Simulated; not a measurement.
# Atoms in TlInTe₂

TlInTe₂ in the tetragonal space group I4/mcm, with a = 8.406 Å and c = 7.131 Å. The picture shows the structure after relaxing cell and atoms with PBEsol.

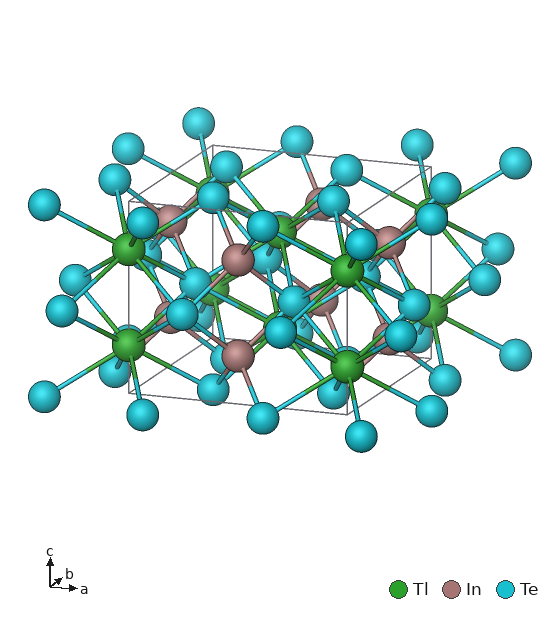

Thin lines mark the conventional cell. Atoms beyond the cell are drawn where they complete the neighbours of those inside.

## Read from the plot

1. How many Te atoms surround each Tl, and how far away?
2. By how many Te atoms is In surrounded, and in which shape?
3. And seen from Te: to which atoms is it bound?

## Answers

1. Eight Te, 3.55 Å away.
2. Four Te, at the corners of a distorted tetrahedron, 2.83 Å away.
3. To two In and four Tl.

Run time: 47 s on 4 threads of Arm Neoverse V1, shared host (cell relaxation, PBEsol, TlInTe2, 8 atoms, k-mesh 6×6×6, cutoff 420 eV).
